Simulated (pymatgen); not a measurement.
# X-ray and neutron powder patterns of BaC₆

BaC₆ (space group P6₃/mmc, No. 194); a = 4.316 Å and c = 10.684 Å (computed by DFT). The two patterns below are simulations from the same structure, for Cu Kα₁ radiation (1.5406 Å) and neutrons of 1.1545 Å (without magnetic scattering). The axis Q = 4π sin θ/λ doesn’t depend on the wavelength, so lines of the same planes stand at the same place.

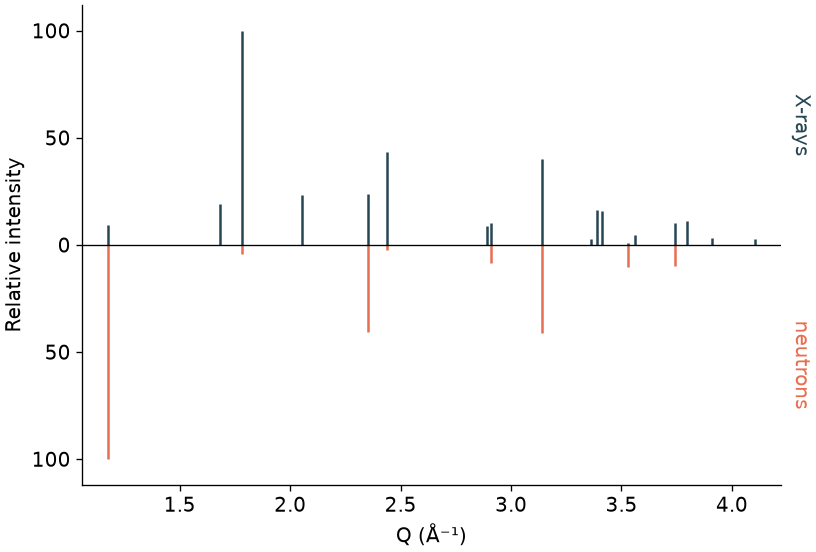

In the range that both cover, (101) (d = 3.528 Å) is the strongest line with X-rays and (002) (d = 5.342 Å) with neutrons. (002) goes from 9 % with X-rays to 100 % with neutrons. (101) goes from 100 % with X-rays to 4 % with neutrons. X-rays scatter from electrons, so Ba with 56 of them outweighs C with 6, and the atoms' scattering falls off towards high Q. Neutrons scatter from nuclei, without such a fall-off, and with scattering lengths that have nothing to do with the number of electrons: 5.1 fm for Ba and 6.6 fm for C. The X-ray pattern was computed with the atoms at rest, the neutron pattern with B factors of 0.6 to 0.9 Å². Both patterns are scaled to their strongest line in the range shown; lines under about 2 % are missing.

Run times and hardware (pymatgen, BaC6), all on 1 thread of Arm Neoverse N1, shared host:

| run | wall time |
| --- | --- |
| X-ray powder pattern | 2 s |
| neutron powder pattern | 2 s |
